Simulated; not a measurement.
# Atoms in K₃InP₂

K₃InP₂, orthorhombic, space group Ibam (No. 72); a = 7.610 Å, b = 14.393 Å and c = 6.763 Å. This is the relaxed structure, by PBEsol.

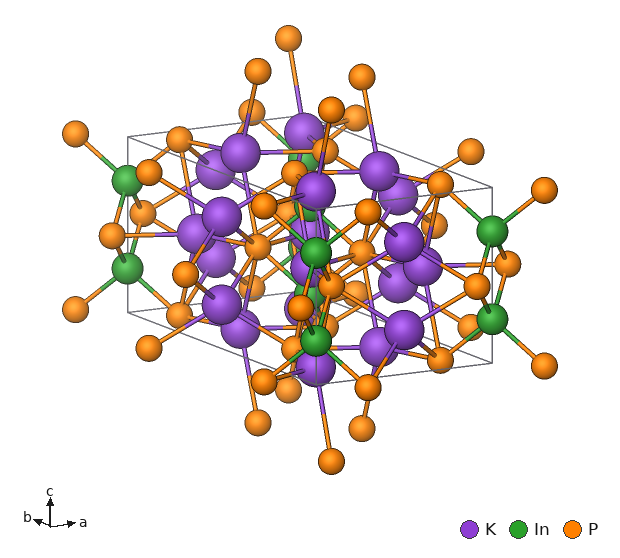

The frame is the conventional cell. Atoms beyond the cell are drawn where they complete the neighbours of those inside.

Around each K lie four P, 3.20–3.61 Å away. Each In has four P neighbours, 2.63 Å away, at the corners of a distorted tetrahedron. The InP₄ tetrahedra share edges with one another. Each P is bound to two In and six K. The bonds link all atoms into one three-dimensional net.

The conventional cell holds 4 formula units in 740.7 Å³, which makes a density of 2.64 g/cm³. The run says nothing on whether this crystal structure is the stable one.

The run (cell relaxation, PBEsol, K3InP2, 12 atoms, k-mesh 5×5×5, cutoff 420 eV) took 2.5 min on 1 thread of Arm Neoverse V2, shared host.
